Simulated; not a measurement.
# A series of single points on SnO$_{2}$

System: SnO$_{2}$ (Cm, 12 atoms in the cell).
Method: DFT PBE+D3(BJ), scalar-relativistic, plane waves, PAW, PAW set soft_1, no spin polarisation.

The 5 runs differ only in the geometry, by a shift of atoms along one path in a fixed cell. The shift s is measured from run 3: O11 moves along the Cartesian direction (−0.87, −0.50, 0.00), and O5, O6, O7, O8, O9, O10 and O12 with it in fixed proportion. The structure derives from a Materials Project entry.

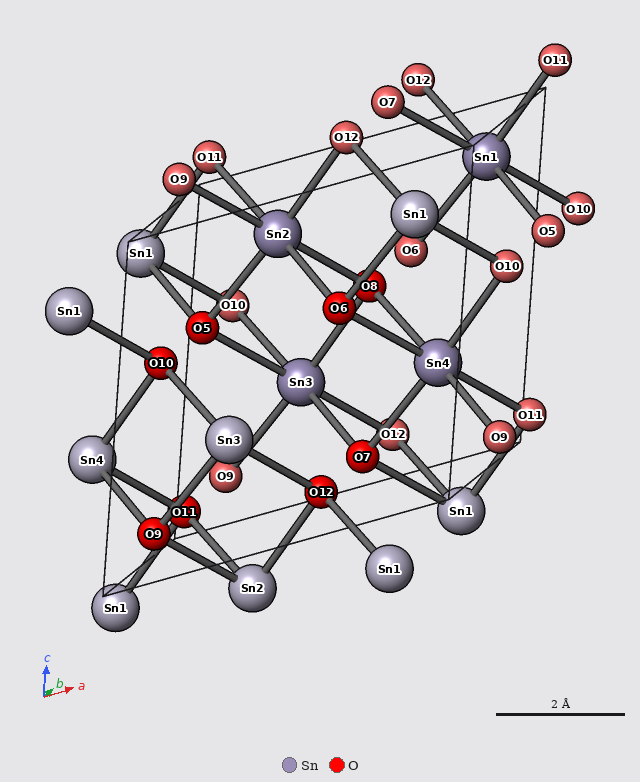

Figure 1. The structure of run 3 (ball-and-stick view of the cell of the calculation, seen slightly off an axis; neighbours outside the cell are drawn fainter; atoms are numbered from 1 in the order of the input).

## Input of run 3
```yaml
crystal:
  lattice:
    - [3.2373377715, 1.8690778339, 4.2908446674]
    - [-3.2373377715, 1.8690778339, 4.2908446674]
    - [0.0, -3.7381556677, 4.2908446674]
  atoms:
    - { symbol: Sn, position: [0.8671870994, 0.863574837, 0.8635748371] }
    - { symbol: Sn, position: [0.3671870025, 0.3635957741, 0.8635839116] }
    - { symbol: Sn, position: [0.3671870025, 0.8635839115, 0.3635957743] }
    - { symbol: Sn, position: [0.8671908342, 0.3635925293, 0.3635925295] }
    - { symbol: O, position: [0.1122986991, 0.6256321694, 0.6256321688] }
    - { symbol: O, position: [0.612249002, 0.1256387172, 0.6256199152] }
    - { symbol: O, position: [0.612249002, 0.6256199158, 0.1256387166] }
    - { symbol: O, position: [0.5995207296, 0.6128456555, 0.6128456548] }
    - { symbol: O, position: [0.1122852633, 0.1256376977, 0.125637697] }
    - { symbol: O, position: [0.0994766337, 0.1128576262, 0.6128513236] }
    - { symbol: O, position: [0.0994766337, 0.6128513242, 0.1128576255] }
    - { symbol: O, position: [0.5994867334, 0.1128415266, 0.1128415259] }
basis:
  ecutwfc: 520.0
kpoints:
  mp_grid: { grid: [6, 6, 6] }
hamiltonian:
  xc: pbe
  pseudopotentials: { kind: paw, paw: { folder: soft_1 } }
  dispersion: d3bj
scf:
  occupations: { method: gaussian, width: 0.05 }
output:
  forces: true
  stress: true
  eigenvalues: true
```

Command:
```bash
dft run input.yaml --threads 4 --pin off --max-ram 8192MiB --backend cpu --events-out ev --progress --plain --runs-dir out
```

Lattice vectors (Å) and fractional positions of run 3:
```
   3.237338    1.869078    4.290845
  -3.237338    1.869078    4.290845
   0.000000   -3.738156    4.290845
Sn  0.867187  0.863575  0.863575
Sn  0.367187  0.363596  0.863584
Sn  0.367187  0.863584  0.363596
Sn  0.867191  0.363593  0.363593
O   0.112299  0.625632  0.625632
O   0.612249  0.125639  0.625620
O   0.612249  0.625620  0.125639
O   0.599521  0.612846  0.612846
O   0.112285  0.125638  0.125638
O   0.099477  0.112858  0.612851
O   0.099477  0.612851  0.112858
O   0.599487  0.112842  0.112842
```

Run 4 differs from it as follows:
```diff
-    - { symbol: Sn, position: [0.8671870994, 0.863574837, 0.8635748371] }
-    - { symbol: Sn, position: [0.3671870025, 0.3635957741, 0.8635839116] }
-    - { symbol: Sn, position: [0.3671870025, 0.8635839115, 0.3635957743] }
-    - { symbol: Sn, position: [0.8671908342, 0.3635925293, 0.3635925295] }
-    - { symbol: O, position: [0.1122986991, 0.6256321694, 0.6256321688] }
-    - { symbol: O, position: [0.612249002, 0.1256387172, 0.6256199152] }
-    - { symbol: O, position: [0.612249002, 0.6256199158, 0.1256387166] }
-    - { symbol: O, position: [0.5995207296, 0.6128456555, 0.6128456548] }
-    - { symbol: O, position: [0.1122852633, 0.1256376977, 0.125637697] }
-    - { symbol: O, position: [0.0994766337, 0.1128576262, 0.6128513236] }
-    - { symbol: O, position: [0.0994766337, 0.6128513242, 0.1128576255] }
-    - { symbol: O, position: [0.5994867334, 0.1128415266, 0.1128415259] }
+    - { symbol: Sn, position: [0.8671910574, 0.863572858, 0.8635728581] }
+    - { symbol: Sn, position: [0.3671840071, 0.363598809, 0.8635823578] }
+    - { symbol: Sn, position: [0.3671840071, 0.8635823576, 0.3635988092] }
+    - { symbol: Sn, position: [0.8671939419, 0.3635924899, 0.36359249] }
+    - { symbol: O, position: [0.1246015018, 0.6194842414, 0.6194842298] }
+    - { symbol: O, position: [0.6245428083, 0.1194873214, 0.619474037] }
+    - { symbol: O, position: [0.6245428083, 0.6194740486, 0.1194873098] }
+    - { symbol: O, position: [0.5872236653, 0.6189941822, 0.6189941925] }
+    - { symbol: O, position: [0.124582896, 0.1194888868, 0.1194888752] }
+    - { symbol: O, position: [0.0871677666, 0.1190158548, 0.6189919415] }
+    - { symbol: O, position: [0.0871677666, 0.6189919312, 0.1190158651] }
+    - { symbol: O, position: [0.5872055084, 0.1189921541, 0.1189921644] }
```

## Results, with one run withheld

| run | shift s of O11 (Å) | free energy per atom, from the lowest run given (meV) | pressure (GPa) | gap on the mesh (eV) | force along the path (eV/Å) |
| --- | --- | --- | --- | --- | --- |
| 1 | −0.1380 | 84.14 | 3.44 | 1.46 | 14.495 |
| 2 | −0.0690 | 21.92 | 1.23 | 1.56 | 7.239 |
| 3 | 0.0000 | 0.00 | 0.47 | 1.57 | 0.454 |
| 4 | 0.0690 | ? | ? | ? | ? |
| 5 | 0.1380 | 67.53 | 2.54 | 1.45 | −11.934 |

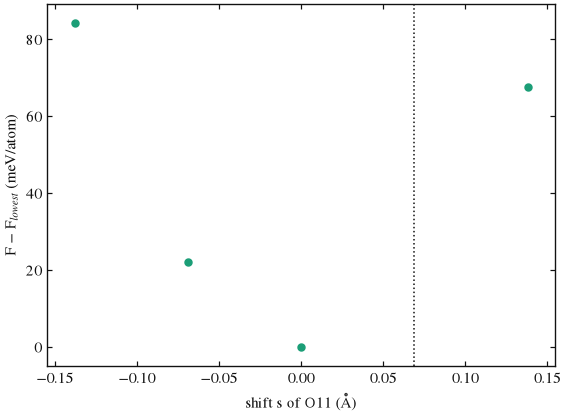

Figure 2. Free energy per atom of the runs given; the dotted line marks run 4.

Estimate the energy of run 4 from the others.

A quadratic polynomial in the coordinate, fitted to the 4 runs given, misses them by at most 0.69 meV per atom. With x = s + 0.0173, it reads F = 1.6982 − 197.49 x + 4004.8 x² (meV per atom). At run 4 it gives 14.48 meV per atom, and the run itself gives 15.95. The slope of the fit gives a force −dF/ds of −5.925 eV/Å along the path (summed over the atoms that move), and the printed forces give −5.938 eV/Å. The fit has its minimum at s = 0.0074 Å. So low a polynomial doesn't follow these energies more closely. The gap on the mesh lies between 1.45 eV (run 5) and 1.57 eV (run 3); run 4 has 1.55 eV. These are gaps of this functional on this mesh, which can miss the band edges; they aren't the measured gap.

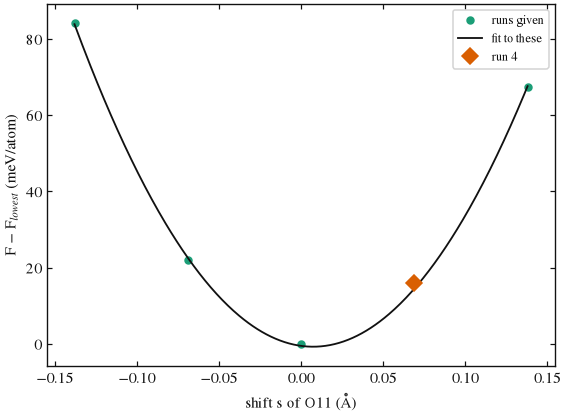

Figure 3. The fit and the withheld run.

## Output, shortened to warnings, some set-up lines, iterations and results (run 4)
```
Basis set: ecut = 520 eV, 4179 PW (Γ), exchange–correlation on 90×90×90 points (8 copies of the dense FFT grid, shifted against one another)
Symmetry: 2 space group operations
k-points: 68 of 216 (time reversal used)
Initial density: superposition of atomic densities (chi_scale 0.1, normalization cell, long waves kept (reshape's long-wave potential 0.05 eV rms))
[...]
SCF iter   1: F=—  HF=-28637.890748 eV  |F-HF|=—  |Δ(HF+E_count)|=         —  Δρ=6.70e-2  dr2=5.76e0  ethr=3.10e-3  ⟨swp⟩=5.8  Hψ=18992  notcnv=0  defer=75
SCF iter   2: F=—  HF=-28636.686370 eV  |F-HF|=—  |Δ(HF+E_count)|=    1.20e0  Δρ=3.37e-2  dr2=1.19e0  ethr=3.10e-3  ⟨swp⟩=3.0  Hψ=8919  notcnv=0  defer=410
SCF iter   3: F=—  HF=-28636.522817 eV  |F-HF|=—  |Δ(HF+E_count)|=   1.64e-1  Δρ=1.07e-2  dr2=2.03e-1  ethr=1.15e-3  ⟨swp⟩=3.2  Hψ=7906  notcnv=0  defer=138
SCF iter   4: F=—  HF=-28636.508885 eV  |F-HF|=—  |Δ(HF+E_count)|=   1.39e-2  Δρ=2.76e-3  dr2=9.58e-3  ethr=1.96e-4  ⟨swp⟩=2.0  Hψ=6173  notcnv=0  defer=138
SCF iter   5: F=—  HF=-28636.517265 eV  |F-HF|=—  |Δ(HF+E_count)|=   8.38e-3  Δρ=1.61e-3  dr2=3.33e-3  ethr=9.21e-6  ⟨swp⟩=2.0  Hψ=6178  notcnv=0  defer=138
SCF iter   6: F=—  HF=-28636.518335 eV  |F-HF|=—  |Δ(HF+E_count)|=   1.07e-3  Δρ=8.10e-4  dr2=8.64e-4  ethr=3.20e-6  ⟨swp⟩=2.0  Hψ=5621  notcnv=0  defer=138
SCF iter   7: F=—  HF=-28636.518861 eV  |F-HF|=—  |Δ(HF+E_count)|=   5.26e-4  Δρ=2.36e-4  dr2=8.40e-5  ethr=8.31e-7  ⟨swp⟩=2.0  Hψ=5465  notcnv=0  defer=138
SCF iter   8: F=—  HF=-28636.518881 eV  |F-HF|=—  |Δ(HF+E_count)|=   1.97e-5  Δρ=3.69e-5  dr2=2.26e-6  ethr=8.08e-8  ⟨swp⟩=2.0  Hψ=5955  notcnv=0  defer=138
SCF iter   9: F=—  HF=-28636.518887 eV  |F-HF|=—  |Δ(HF+E_count)|=   6.35e-6  Δρ=8.23e-6  dr2=1.05e-7  ethr=9.62e-11  ⟨swp⟩=9.8  Hψ=22175  notcnv=0
SCF iter  10: F=-28636.518887 eV  HF=-28636.518887 eV  |F-HF|=5.55e-8  |Δ(HF+E_count)|=   1.07e-7  Δρ=7.25e-6  dr2=6.79e-8  ethr=9.62e-11  ⟨swp⟩=6.0  Hψ=16205  notcnv=0
SCF 1 converged in 10 iterations: F = -28636.518887 eV  dr2 = 6.79e-8
SCF converged after 10 iterations
Free energy (F): -28636.518887 eV
Harris-Foulkes:  -28636.518887 eV  (|F-HF|=5.55e-8)
Internal energy: -28636.518887 eV  (E = F + TS)
E sigma→0 (E₀):  -28636.518887 eV
Fermi energy:    8.807214 eV
--- Per-component energies (eV) ---
  E_band       = -357.196565
  E_kinetic    = 2027.373180
  E_local      = -7166.650312  (includes V_loc(G=0)·N_el)
  E_nonlocal   = 1000.357772
  E_hartree    = 3245.532872
  E_xc         = -1072.158659
  E_vxc        = -1048.103907  (∫ρ·V_xc dr)
  E_paw        = -18794.731651  (= ΣΔE_a)
  E_vpaw       = -1661.239064  (= ΣTr[D̂ρ^β])
  E_aug_tail   = 0.002019  (compensation charges beyond the density's cutoff)
  E_ewald      = -7873.830800
  E_disp       = -2.413306  (pairwise vdW)
  E_smearing   = -0.000000  (= −TS)
  E_closure    = 0.000000  (closes the sum)
  Σ components = -28636.518887   (vs F -28636.518887, Δ=0.00e0)
--- Forces (eV/Å), atoms counted from 1 ---
  atom   1  Sn    -0.58929687    -0.34023071    -0.18578252
  atom   2  Sn    -0.58205892    -0.33948792    -0.18406725
  atom   3  Sn    -0.58503462    -0.33433385    -0.18406725
  atom   4  Sn    -0.58749006    -0.33918754    -0.18853526
  atom   5  O     -0.35123691    -0.20278672    -0.04118132
  atom   6  O     -0.34930218    -0.20198849    -0.03844803
  atom   7  O     -0.34957826    -0.20151032    -0.03844803
  atom   8  O      0.93506323     0.53985901     0.22469206
  atom   9  O     -0.35055227    -0.20239145    -0.04023154
  atom  10  O      0.93788309     0.53906394     0.22585278
  atom  11  O      0.93578461     0.54269861     0.22585278
  atom  12  O      0.93583014     0.54030179     0.22441250
  max |Σ_I F_I| component: 4.89e-5 eV/Å
--- Stress (GPa, compression-positive) ---
        0.650780      -0.399804       4.752134
       -0.399804       1.112434       2.743646
        4.752134       2.743646       1.148398
  P = ⅓ Tr σ = 0.9705 GPa (9.705 kbar)
```

Timing: 5 timed runs behind this (PBE+D3(BJ) single point; inputs of 12 atoms) took 9.5 to 12 s of wall time each (median 10 s), on 4 threads of Intel Xeon 6975P-C (Granite Rapids). The hosts were shared with other jobs. The program was a development build.
